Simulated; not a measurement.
**SiB4Os: a trial structure relaxed**

Aim: relax a trial structure of SiB4Os and see where it ends.

Computed with an electronic-structure code (DFT PBE, scalar-relativistic, plane waves, PAW, unless a step's input says otherwise).

2 further runs of the same task are left out: 1 that didn't finish, 1 set aside as unsound or not needed.

## Step 1: The system as given

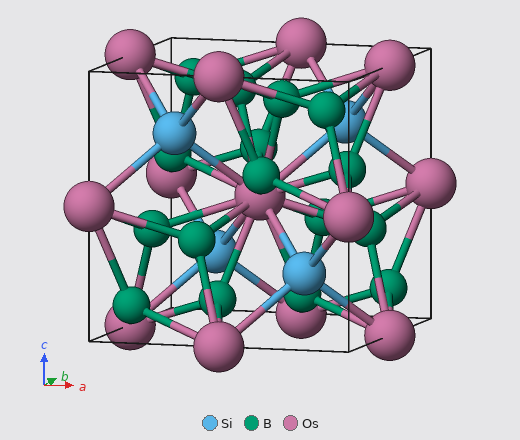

The starting structure, seen slightly off an axis (silicon blue, boron teal, osmium pink). The cell drawn here is the conventional one.

As a file:

```cif
data_structure
_symmetry_space_group_name_H-M 'F-43m'
_symmetry_Int_Tables_number 216
_cell_length_a 6.3300
_cell_length_b 6.3300
_cell_length_c 6.3300
_cell_angle_alpha 90.000
_cell_angle_beta 90.000
_cell_angle_gamma 90.000
_cell_volume 253.63
loop_
_atom_site_label
_atom_site_type_symbol
_atom_site_symmetry_multiplicity
_atom_site_Wyckoff_symbol
_atom_site_fract_x
_atom_site_fract_y
_atom_site_fract_z
_atom_site_occupancy
Si1 Si 4 d 0.25000 0.25000 0.75000 1
B1 B 16 e 0.37583 0.37583 0.12417 1
Os1 Os 4 b 0.50000 0.00000 0.00000 1
```

A structure generator made this guess: species swapped into a database cell of ZrAlFe4 (F-43m, No. 216), with Os on the Zr sites, Si on the Al sites and B on the Fe sites. Its size is a rough estimate.

## Step 2: The guess as it stands, on a coarse mesh

Contents of input.yaml:

```yaml
crystal:
  lattice:
    - [0.0, 3.16499146, 3.16499146]
    - [3.16499146, 0.0, 3.16499146]
    - [3.16499146, 3.16499146, 0.0]
  atoms:
    - { symbol: Si, position: [0.25, 0.25, 0.25] }
    - { symbol: B, position: [0.37251449, 0.8758285, 0.8758285] }
    - { symbol: B, position: [0.8758285, 0.8758285, 0.37251449] }
    - { symbol: B, position: [0.8758285, 0.8758285, 0.8758285] }
    - { symbol: B, position: [0.8758285, 0.37251449, 0.8758285] }
    - { symbol: Os, position: [0.5, 0.5, 0.5] }
basis:
  ecutwfc: 420
kpoints:
  mp_grid: { grid: [6, 6, 6] }
hamiltonian:
  xc: pbe
scf:
  occupations: { method: gaussian, width: 0.1 }
  lower_state_search: "off"
output:
  forces: true
  stress: true
  eigenvalues: true
```

On the command line:

```bash
$ dft run input.yaml --threads 1 --pin off --max-ram 2048MiB --backend cpu --events-out ev --progress --plain --runs-dir out
```

The program printed, shortened:

```text
Warning: RAYON_NUM_THREADS=1 ignored (pool sized by the plan → 1); use --threads N
[...]
Pseudopotentials: kind: paw
Pseudopotential: Si, paw, valence charge 4, recommended cutoff 420 eV (normal), Si.paw
Pseudopotential: B, paw, valence charge 3, recommended cutoff 420 eV (normal), B.paw
Pseudopotential: Os, paw, valence charge 16, recommended cutoff 420 eV (normal), Os.paw
Functional definition: PBE
[...]
Crystal: 6 atoms, lattice volume = 63.409 Å³
Basis set: ecut = 420 eV, 1243 PW (Γ), exchange–correlation on 60×60×60 points (8 copies of the dense FFT grid, shifted against one another)
Bands: 22, of which v1, the nominal top of the filled ones, is band 16 counted from 1 (15 counted from 0)
Symmetry: 24 space group operations
Space group: F-43m (ITA 216), of the structure as read, at distance tolerance 4.0e-5 Å
k-points: 16 of 216 (time reversal used)
[...]
SCF iter   1: F=—  HF=-12636.070342 eV  |F-HF|=—  |Δ(HF+E_count)|=         —  Δρ=6.28e-3  dr2=3.76e-2  ethr=1.77e-3  ⟨swp⟩=4.9  Hψ=1506  notcnv=0
[...]
SCF iter   6: F=-12636.063155 eV  HF=-12636.063155 eV  |F-HF|=1.20e-10  |Δ(HF+E_count)|=   7.13e-9  Δρ=1.11e-6  dr2=5.46e-10  ethr=2.65e-10  ⟨swp⟩=4.8  Hψ=1357  notcnv=0
[...]
SCF converged after 6 iterations
Free energy (F): -12636.063155 eV
[...]
E sigma→0 (E₀):  -12636.050672 eV
Entropy (-TS):   -0.024967 eV (-4.161 meV/atom)
Fermi energy:    13.542650 eV
[...]
--- Forces (eV/Å), atoms counted from 1 ---
  atom   1  Si     0.00000000    -0.00000000     0.00000000
  atom   2  B      0.02211321    -0.02211321    -0.02211321
  atom   3  B     -0.02211321    -0.02211321     0.02211321
  atom   4  B      0.02211321     0.02211321     0.02211321
  atom   5  B     -0.02211321     0.02211321    -0.02211321
  atom   6  Os     0.00000000    -0.00000000    -0.00000000
[...]
--- Stress (GPa, compression-positive) ---
      -31.779003       0.000000       0.000000
        0.000000     -31.779003      -0.000000
        0.000000      -0.000000     -31.779003
  P = ⅓ Tr σ = -31.7790 GPa (-317.790 kbar)
--- Band table (eV; the first three rows and the last of 16) ---
  k-point 0: bands = ["-73.4391", "-32.8683", "-32.8683", "-32.8683", "-1.2004", "6.5082", "6.6479", "6.6479", "6.6479", "8.2522", "8.2522", "9.1199", "9.2719", "9.2719", "9.2719", "13.8874", "13.8874", "13.8874", "15.1774", "15.1774", "15.1774", "15.9031"]
[...]
```

Wall time 2.1 s (1 thread of Arm Neoverse V2, shared host); peak memory 0.32 GiB.

Read-out: pressure -31.8 GPa, largest force 0.04 eV/Å, gap on this mesh none (metal). A guess like this is first relaxed loosely on the coarse mesh.

## Step 3: A loose first relaxation

input.yaml, as its differences from that of step 2:

```diff
@@ -25 +25,6 @@
   eigenvalues: true
+relax:
+  adjacent_minimum: "off"
+  f_tol: 0.04
+  max_steps: 70
+  cell: { stress_tol: 0.4 }
```

On the command line:

```bash
$ dft run input.yaml --threads 1 --pin off --max-ram 2048MiB --backend cpu --events-out ev --progress --plain --runs-dir out
```

The program printed:

```text
Warning: RAYON_NUM_THREADS=1 ignored (pool sized by the plan → 1); use --threads N
Engine: dft, aarch64-unknown-linux-gnu
[... 5 set-up lines as earlier in the session ...]
  parameter kappa = 0.804
  parameter beta = 0.06672455060314922
  exchange = pbe_x(kappa = kappa, mu = beta*pi^2/3)
  correlation = pbe_c(beta = beta)
Crystal: 6 atoms, lattice volume = 63.409 Å³
Basis set: ecut = 420 eV, 1243 PW (Γ), exchange–correlation on 60×60×60 points (8 copies of the dense FFT grid, shifted against one another)
Bands: 22, of which v1, the nominal top of the filled ones, is band 16 counted from 1 (15 counted from 0)
[... 2 set-up lines as earlier in the session ...]
k-points: 16 of 216 (time reversal used)
Non-local potential: Si, projectors of the file, l = 0: 2, l = 1: 2, l = 2: 2
Non-local potential: B, projectors of the file, l = 0: 2, l = 1: 2, l = 2: 1
Non-local potential: Os, projectors of the file, l = 0: 3, l = 1: 2, l = 2: 2, l = 3: 1
PAW form: soft (Blöchl's): semilocal exchange-correlation on the pseudo side does not see the compensation charge
PAW one-centre angular grid: Si, 110 points (default); XC on 64 Gauss nodes
PAW one-centre angular grid: B, 110 points (default); XC on 64 Gauss nodes
PAW one-centre angular grid: Os, 590 points (default); XC on 64 Gauss nodes
Initial density: superposition of atomic densities (neutral atoms: chi_scale 0, normalization atom), corrected by the library's trained network
Initial wavefunctions: pseudopotential atomic-orbital guess
Functional: x = pbe(κ = 0.804, μ = 0.2195149727645171), c = pbe(β = 0.06672455060314922)
SCF iter   1: F=—  HF=-12636.070342 eV  |F-HF|=—  |Δ(HF+E_count)|=         —  Δρ=6.28e-3  dr2=3.76e-2  ethr=1.77e-3  ⟨swp⟩=4.9  Hψ=1506  notcnv=0
preconditioner: auto → Kerker (q_TF=auto, 2.434 Å⁻¹)  [metal: Δε(μ)=0.051 eV  Ē_g=7.588 eV  σ=0.100 eV  W_gap=0.27  n_scr=14 (ndim 8)  ℏωp=22.8 eV  f_vac=0.000  D(μ)=4.88/eV (n_scr^D=58)]
SCF iter   2: F=—  HF=-12636.065505 eV  |F-HF|=—  |Δ(HF+E_count)|=   4.84e-3  Δρ=3.34e-3  dr2=9.99e-3  ethr=1.18e-4  ⟨swp⟩=1.0  Hψ=480  notcnv=0
SCF iter   3: F=—  HF=-12636.063177 eV  |F-HF|=—  |Δ(HF+E_count)|=   2.33e-3  Δρ=4.59e-4  dr2=1.49e-4  ethr=3.12e-5  ⟨swp⟩=2.3  Hψ=496  notcnv=0
SCF iter   4: F=—  HF=-12636.063136 eV  |F-HF|=—  |Δ(HF+E_count)|=   4.05e-5  Δρ=7.33e-5  dr2=4.24e-6  ethr=4.64e-7  ⟨swp⟩=2.4  Hψ=532  notcnv=0
SCF iter   5: F=—  HF=-12636.063155 eV  |F-HF|=—  |Δ(HF+E_count)|=   1.90e-5  Δρ=1.12e-5  dr2=8.47e-8  ethr=1.32e-8  ⟨swp⟩=2.5  Hψ=536  notcnv=0
SCF iter   6: F=-12636.063155 eV  HF=-12636.063155 eV  |F-HF|=1.16e-10  |Δ(HF+E_count)|=   7.16e-9  Δρ=1.11e-6  dr2=5.47e-10  ethr=2.65e-10  ⟨swp⟩=4.8  Hψ=1365  notcnv=0
SCF 1 converged in 6 iterations: F = -12636.063155 eV  dr2 = 5.47e-10
relax step   1: F+E_penalty+E_count = -12636.06315529 eV  Δ(F+E_penalty+E_count) = +0.000e0 eV  max|allowed force component| = 2.211e-2 eV/Å  Δτ_max = 0.0000 Å  P = -31.779 GPa  Ω = 63.409 Å³  (6 SCF iters, dr2 threshold 1.00e-7 eV, accepted)
Crystal: 6 atoms, lattice volume = 54.580 Å³
Basis set: ecut = 420 eV, 1067 PW (Γ), exchange–correlation on 60×60×60 points (8 copies of the dense FFT grid, shifted against one another)
Initial density: handed on by an earlier stage of this run
Initial wavefunctions: those handed on with the density
iter 1 solved again at ethr=1.20e-3 eV; its pass at ethr=3.10e-3 eV (dr2=3.83e-1 eV) is discarded
SCF iter   1: F=—  HF=-12637.555117 eV  |F-HF|=—  |Δ(HF+E_count)|=         —  Δρ=1.82e-2  dr2=3.85e-1  ethr=1.20e-3  ⟨swp⟩=1.0  Hψ=2118  notcnv=0
preconditioner: auto → Kerker (q_TF=auto, 2.496 Å⁻¹)  [metal: Δε(μ)=0.083 eV  Ē_g=8.727 eV  σ=0.100 eV  W_gap=0.43  n_scr=14 (ndim 8)  ℏωp=24.6 eV  f_vac=0.000  D(μ)=3.45/eV (n_scr^D=26)]
SCF iter   2: F=—  HF=-12637.503853 eV  |F-HF|=—  |Δ(HF+E_count)|=   5.13e-2  Δρ=9.38e-3  dr2=1.06e-1  ethr=1.20e-3  ⟨swp⟩=1.0  Hψ=352  notcnv=0
preconditioner: auto → none  [insulator: Δε(μ)=0.105 eV  Ē_g=8.726 eV  σ=0.100 eV  W_gap=0.52  n_scr=14 (ndim 8)  ℏωp=24.6 eV  f_vac=0.000  D(μ)=3.13/eV (n_scr^D=26)  ε∞_Penn≈9.0]
SCF iter   3: F=—  HF=-12637.483306 eV  |F-HF|=—  |Δ(HF+E_count)|=   2.05e-2  Δρ=9.64e-4  dr2=8.57e-4  ethr=3.31e-4  ⟨swp⟩=2.4  Hψ=532  notcnv=0
SCF iter   4: F=—  HF=-12637.483120 eV  |F-HF|=—  |Δ(HF+E_count)|=   1.85e-4  Δρ=2.00e-4  dr2=1.30e-5  ethr=2.68e-6  ⟨swp⟩=2.2  Hψ=570  notcnv=0
SCF iter   5: F=—  HF=-12637.483113 eV  |F-HF|=—  |Δ(HF+E_count)|=   7.57e-6  Δρ=3.07e-5  dr2=7.26e-7  ethr=4.06e-8  ⟨swp⟩=2.1  Hψ=559  notcnv=0
SCF iter   6: F=-12637.483113 eV  HF=-12637.483113 eV  |F-HF|=3.50e-8  |Δ(HF+E_count)|=   1.29e-7  Δρ=1.00e-5  dr2=5.97e-8  ethr=1.87e-9  ⟨swp⟩=5.6  Hψ=1529  notcnv=0
SCF 2 converged in 6 iterations: F = -12637.483113 eV  dr2 = 5.97e-8
relax step   2: F+E_penalty+E_count = -12637.48311257 eV  Δ(F+E_penalty+E_count) = -1.420e0 eV  max|allowed force component| = 9.660e-2 eV/Å  Δτ_max = 0.0017 Å  P = -16.309 GPa  Ω = 54.580 Å³  energy of the carried Pulay correction = +9.521e-3 eV  (6 SCF iters, dr2 threshold 6.00e-7 eV, accepted)
Crystal: 6 atoms, lattice volume = 47.566 Å³
Basis set: ecut = 420 eV, 941 PW (Γ), exchange–correlation on 60×60×60 points (8 copies of the dense FFT grid, shifted against one another)
iter 1 solved again at ethr=9.23e-4 eV; its pass at ethr=3.10e-3 eV (dr2=2.95e-1 eV) is discarded
SCF iter   1: F=—  HF=-12637.632192 eV  |F-HF|=—  |Δ(HF+E_count)|=         —  Δρ=1.76e-2  dr2=2.98e-1  ethr=9.23e-4  ⟨swp⟩=1.0  Hψ=2145  notcnv=0
preconditioner: auto → Kerker (q_TF=auto, 2.554 Å⁻¹)  [metal: Δε(μ)=0.085 eV  Ē_g=9.928 eV  σ=0.100 eV  W_gap=0.41  n_scr=14 (ndim 8)  ℏωp=26.4 eV  f_vac=0.000  D(μ)=3.88/eV (n_scr^D=58)]
SCF iter   2: F=—  HF=-12637.588707 eV  |F-HF|=—  |Δ(HF+E_count)|=   4.35e-2  Δρ=9.51e-3  dr2=9.17e-2  ethr=9.23e-4  ⟨swp⟩=1.0  Hψ=352  notcnv=0
SCF iter   3: F=—  HF=-12637.567898 eV  |F-HF|=—  |Δ(HF+E_count)|=   2.08e-2  Δρ=1.16e-3  dr2=1.21e-3  ethr=2.87e-4  ⟨swp⟩=2.6  Hψ=547  notcnv=0
SCF iter   4: F=—  HF=-12637.567503 eV  |F-HF|=—  |Δ(HF+E_count)|=   3.95e-4  Δρ=1.63e-4  dr2=6.31e-6  ethr=3.79e-6  ⟨swp⟩=2.0  Hψ=522  notcnv=0
SCF iter   5: F=—  HF=-12637.567508 eV  |F-HF|=—  |Δ(HF+E_count)|=   4.50e-6  Δρ=2.45e-5  dr2=2.07e-7  ethr=1.97e-8  ⟨swp⟩=2.8  Hψ=565  notcnv=0
SCF iter   6: F=-12637.567508 eV  HF=-12637.567508 eV  |F-HF|=1.22e-9  |Δ(HF+E_count)|=   5.00e-8  Δρ=2.37e-6  dr2=2.05e-9  ethr=6.48e-10  ⟨swp⟩=2.8  Hψ=1322  notcnv=0
SCF 3 converged in 6 iterations: F = -12637.567508 eV  dr2 = 2.05e-9
relax step   3: F+E_penalty+E_count = -12637.56750768 eV  Δ(F+E_penalty+E_count) = -8.440e-2 eV  max|allowed force component| = 2.101e-1 eV/Å  Δτ_max = 0.0175 Å  P = +17.926 GPa  Ω = 47.566 Å³  energy of the carried Pulay correction = +1.817e-2 eV  (6 SCF iters, dr2 threshold 6.00e-7 eV, accepted)
[... 13 lines left out ...]
relax step   4: F+E_penalty+E_count = -12637.74122410 eV  Δ(F+E_penalty+E_count) = -1.737e-1 eV  max|allowed force component| = 1.815e-1 eV/Å  Δτ_max = 0.0173 Å  P = -1.500 GPa  Ω = 50.833 Å³  energy of the carried Pulay correction = +1.401e-2 eV  (6 SCF iters, dr2 threshold 6.00e-7 eV, accepted)
[... 11 lines left out ...]
relax step   5: F+E_penalty+E_count = -12637.78928548 eV  Δ(F+E_penalty+E_count) = -4.806e-2 eV  max|allowed force component| = 2.595e-1 eV/Å  Δτ_max = 0.0337 Å  P = -0.745 GPa  Ω = 50.694 Å³  energy of the carried Pulay correction = +1.418e-2 eV  (6 SCF iters, dr2 threshold 6.00e-7 eV, accepted)
[... 10 lines left out ...]
relax step   6: F+E_penalty+E_count = -12637.89823895 eV  Δ(F+E_penalty+E_count) = -1.090e-1 eV  max|allowed force component| = 2.801e-1 eV/Å  Δτ_max = 0.1183 Å  P = +5.235 GPa  Ω = 50.161 Å³  energy of the carried Pulay correction = +1.484e-2 eV  (6 SCF iters, dr2 threshold 6.00e-7 eV, accepted)
[... 11 lines left out ...]
relax step   7: F+E_penalty+E_count = -12637.89265712 eV  Δ(F+E_penalty+E_count) = +5.582e-3 eV  max|allowed force component| = 2.458e-1 eV/Å  Δτ_max = 0.0594 Å  P = -0.441 GPa  Ω = 50.807 Å³  energy of the carried Pulay correction = +1.404e-2 eV  (6 SCF iters, dr2 threshold 6.00e-7 eV, rejected (line search))
[... 11 lines left out ...]
relax step   8: F+E_penalty+E_count = -12637.92719707 eV  Δ(F+E_penalty+E_count) = -2.896e-2 eV  max|allowed force component| = 2.993e-2 eV/Å  Δτ_max = 0.0172 Å  P = -0.525 GPa  Ω = 51.123 Å³  energy of the carried Pulay correction = +1.365e-2 eV  (7 SCF iters, accepted)
[... 12 lines left out ...]
relax step   9: F+E_penalty+E_count = -12637.92797128 eV  Δ(F+E_penalty+E_count) = -7.742e-4 eV  max|allowed force component| = 5.281e-3 eV/Å  Δτ_max = 0.0043 Å  P = +0.007 GPa  Ω = 50.969 Å³  energy of the carried Pulay correction = +1.384e-2 eV  (6 SCF iters, dr2 threshold 6.00e-7 eV, accepted)
Initial wavefunctions: pseudopotential atomic-orbital guess (no wavefunctions were taken with the density)
iter 1 solved again at ethr=2.18e-7 eV; its pass at ethr=3.10e-3 eV (dr2=6.98e-5 eV) is discarded
SCF iter   1: F=—  HF=-12637.920403 eV  |F-HF|=—  |Δ(HF+E_count)|=         —  Δρ=4.52e-4  dr2=1.30e-5  ethr=2.18e-7  ⟨swp⟩=3.0  Hψ=2494  notcnv=0
preconditioner: auto → none  [insulator: Δε(μ)=0.110 eV  Ē_g=9.331 eV  σ=0.100 eV  W_gap=0.55  n_scr=14 (ndim 8)  ℏωp=25.5 eV  f_vac=0.000  D(μ)=3.85/eV (n_scr^D=50)  ε∞_Penn≈8.5]
SCF iter   2: F=—  HF=-12637.920419 eV  |F-HF|=—  |Δ(HF+E_count)|=   1.64e-5  Δρ=2.23e-4  dr2=2.83e-6  ethr=4.06e-8  ⟨swp⟩=2.0  Hψ=607  notcnv=0
SCF iter   3: F=—  HF=-12637.920430 eV  |F-HF|=—  |Δ(HF+E_count)|=   1.07e-5  Δρ=1.74e-5  dr2=4.20e-8  ethr=8.84e-9  ⟨swp⟩=2.6  Hψ=608  notcnv=0
iter 4 did not close the SCF: its close was put off for the readings that it lacked (scf_convergence_deferred on its scf_iter line)
SCF iter   4: F=-12637.920430 eV  HF=-12637.920430 eV  |F-HF|=6.51e-10  |Δ(HF+E_count)|=   4.96e-8  Δρ=2.97e-6  dr2=2.59e-9  ethr=1.31e-10  ⟨swp⟩=2.4  Hψ=557  notcnv=0
iter 5 did not close the SCF: its close was put off for the readings that it lacked (scf_convergence_deferred on its scf_iter line)
SCF iter   5: F=-12637.920430 eV  HF=-12637.920430 eV  |F-HF|=3.42e-10  |Δ(HF+E_count)|=  2.42e-10  Δρ=9.03e-7  dr2=4.93e-10  ethr=8.09e-12  ⟨swp⟩=2.0  Hψ=534  notcnv=0
SCF iter   6: F=-12637.920430 eV  HF=-12637.920430 eV  |F-HF|=7.46e-11  |Δ(HF+E_count)|=  8.00e-11  Δρ=3.93e-7  dr2=9.52e-11  ethr=1.54e-12  ⟨swp⟩=2.0  Hψ=1053  notcnv=0
SCF 10 converged in 6 iterations: F = -12637.920430 eV  dr2 = 9.52e-11
relax step  10: F+E_penalty+E_count = -12637.92043005 eV  Δ(F+E_penalty+E_count) = +7.541e-3 eV  max|allowed force component| = 3.913e-3 eV/Å  Δτ_max = 0.0000 Å  P = -0.131 GPa  Ω = 50.969 Å³  stress off target by 1.31e-1 GPa  SCF on the basis re-selected at this cell (its energy is not comparable with the rows above)  (6 SCF iters)
basis re-selected at this cell: Δ(F+E_penalty+E_count) = +7.541e-3 eV, ΔP = -0.139 GPa vs the last step (what re-selecting the basis moved, of the pressure what is left beyond the Pulay correction that the steps carried, after the strain that the cell walked since its last selection, with what the two solves' SCF thresholds leave and, on support functions, any second-order correction that the steps lacked; it is no measure of the basis error at this ecutwfc). This SCF's stress stands 1.31e-1 GPa from its target on what of the cell is left free (relax.cell.stress_tol is 4.00e-1 GPa) and its largest allowed force component is 3.91e-3 eV/Å (relax.f_tol is 4.00e-2 eV/Å): within both
SCF converged after 6 iterations
Free energy (F): -12637.920430 eV
Harris-Foulkes:  -12637.920430 eV  (|F-HF|=7.46e-11)
Internal energy: -12637.901193 eV  (E = F + TS)
E sigma→0 (E₀):  -12637.910812 eV
Entropy (-TS):   -0.019237 eV (-3.206 meV/atom)
Fermi energy:    17.440582 eV
--- Per-component energies (eV) ---
  E_band       = -60.851620
  E_kinetic    = 804.166419
  E_local      = -1368.787329  (includes V_loc(G=0)·N_el)
  E_nonlocal   = 66.786970
  E_hartree    = 573.572757
  E_xc         = -453.425126
  E_vxc        = -487.671853  (∫ρ·V_xc dr)
  E_paw        = -9838.356201  (= ΣΔE_a)
  E_vpaw       = -222.490847  (= ΣTr[D̂ρ^β])
  E_aug_tail   = -0.000122  (compensation charges beyond the density's cutoff)
  E_ewald      = -2421.858562
  E_smearing   = -0.019237  (= −TS)
  E_closure    = 0.000000  (closes the sum)
  Σ components = -12637.920430   (vs F -12637.920430, Δ=0.00e0)
--- Forces (eV/Å), atoms counted from 1 ---
  atom   1  Si     0.00000000    -0.00000000     0.00000000
  atom   2  B      0.00391267    -0.00391267    -0.00391267
  atom   3  B     -0.00391267    -0.00391267     0.00391267
  atom   4  B      0.00391267     0.00391267     0.00391267
  atom   5  B     -0.00391267     0.00391267    -0.00391267
  atom   6  Os     0.00000000    -0.00000000     0.00000000
  max |Σ_I F_I| component: 2.32e-16 eV/Å
--- Stress (GPa, compression-positive) ---
       -0.131298       0.000000       0.000000
        0.000000      -0.131298       0.000000
        0.000000       0.000000      -0.131298
  P = ⅓ Tr σ = -0.1313 GPa (-1.313 kbar)
--- Band table (eV; the first three rows and the last of 16) ---
  k-point 0: bands = ["-69.7115", "-29.2287", "-29.2287", "-29.2287", "0.1561", "8.3803", "9.1511", "9.1511", "9.1511", "10.7970", "10.7970", "11.8676", "11.8676", "11.8676", "13.3609", "18.9612", "18.9612", "18.9612", "19.8052", "19.8052", "19.8052", "20.7848"]
  k-point 1: bands = ["-69.7115", "-29.2314", "-29.2291", "-29.2291", "0.4712", "7.2336", "8.7166", "8.9732", "8.9732", "10.6525", "10.6525", "12.6780", "12.6780", "12.7638", "14.6117", "17.2153", "17.8072", "17.8072", "19.8509", "19.8509", "20.9178", "21.8744"]
  k-point 2: bands = ["-69.7114", "-29.2367", "-29.2301", "-29.2301", "1.3509", "5.1726", "8.5509", "8.5509", "8.6519", "11.2306", "11.2306", "12.7897", "13.3305", "13.3305", "16.1556", "16.9169", "16.9169", "18.2924", "19.6449", "19.6449", "21.0183", "22.9353"]
  k-point 15: bands = ["-69.7114", "-29.2376", "-29.2345", "-29.2330", "2.6551", "4.9611", "6.3213", "6.8248", "9.8610", "10.8894", "12.5655", "12.6068", "13.2514", "13.6330", "16.0235", "17.9736", "18.2056", "18.4441", "19.7971", "20.4268", "21.3927", "22.6145"]
--- Relaxed structure (9 steps of the walk, 8 accepted, 1 SCFs on fresh bases) ---
  F+E_penalty+E_count = -12637.92043005 eV   max|allowed force component| = 3.913e-3 eV/Å   (the final SCF, on the basis selected at the relaxed cell)
  cell:  # Å, volume = 50.9689 Å³
    - [-1.6136729631913675e-33, 2.9427843977431833, 2.9427843977431833]
    - [2.9427843977431833, -2.5488188728634913e-33, 2.9427843977431833]
    - [2.9427843977431833, 2.9427843977431833, 1.088002778062879e-33]
  atoms:
    - { symbol: Si, position: [0.25, 0.25, 0.25] }
    - { symbol: B, position: [0.3277078363313287, 0.8907640545562238, 0.8907640545562238] }
    - { symbol: B, position: [0.8907640545562238, 0.8907640545562238, 0.3277078363313287] }
    - { symbol: B, position: [0.8907640545562238, 0.8907640545562238, 0.8907640545562238] }
    - { symbol: B, position: [0.8907640545562238, 0.3277078363313287, 0.8907640545562238] }
    - { symbol: Os, position: [0.5, 0.5, 0.5] }
```

Run time: 24 s. Hardware: 1 thread of Arm Neoverse V2, shared host; peak memory 0.34 GiB.

Relaxation path:

| step | energy from step 1 (eV/cell) | largest force component (eV/Å) | pressure (GPa) | volume (Å³) |
| --- | --- | --- | --- | --- |
| 1 | 0.0000 | 0.0221 | -31.78 | 63.41 |
| 2 | -1.4200 | 0.0966 | -16.31 | 54.58 |
| 3 | -1.5044 | 0.2101 | 17.93 | 47.57 |
| 4 | -1.6781 | 0.1815 | -1.50 | 50.83 |
| 5 | -1.7261 | 0.2595 | -0.74 | 50.69 |
| 6 | -1.8351 | 0.2801 | 5.23 | 50.16 |
| 7 | -1.8295 | 0.2458 | -0.44 | 50.81 |
| 8 | -1.8640 | 0.0299 | -0.53 | 51.12 |
| 9 | -1.8648 | 0.0053 | 0.01 | 50.97 |
| 10 | -1.8573 | 0.0039 | -0.13 | 50.97 |

Step 1 is the start. Step 10 repeats the geometry before it on a plane-wave basis chosen anew for that cell, so its energy need not be comparable with the rows above. Step 7 was tried and not accepted.

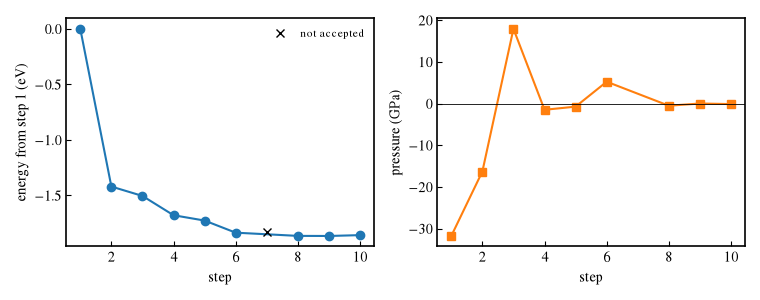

Energy and pressure along the relaxation.

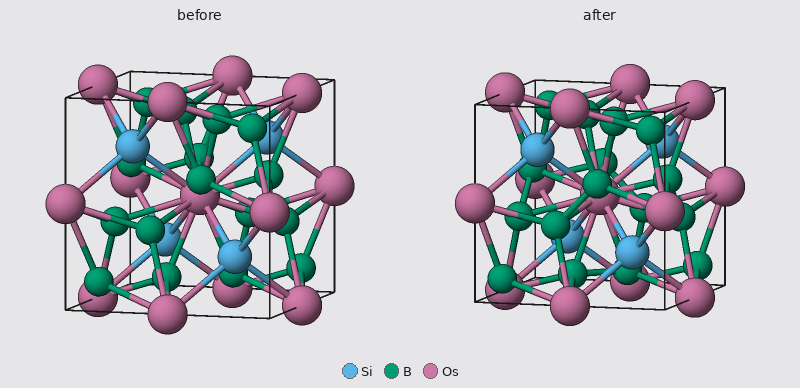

The structure before (left) and after (right) the relaxation, drawn at the same scale.

Lengths and angles in the start's conventional setting:

|  | before | after | change |
| --- | --- | --- | --- |
| a (Å) | 6.330 | 5.886 | -7.0 % |
| b (Å) | 6.330 | 5.886 | -7.0 % |
| c (Å) | 6.330 | 5.886 | -7.0 % |
| volume (Å³/atom) | 10.57 | 8.49 | -19.6 % |
| shortest distance (Å) | 2.223 | 1.818 | -18.2 % |
| space group (0.01 Å) | F-43m | F-43m | same |

Forces and stress were held to the start's 24 operations: a distortion of lower symmetry was not tested.

(Part 1 of 2 ends here.)
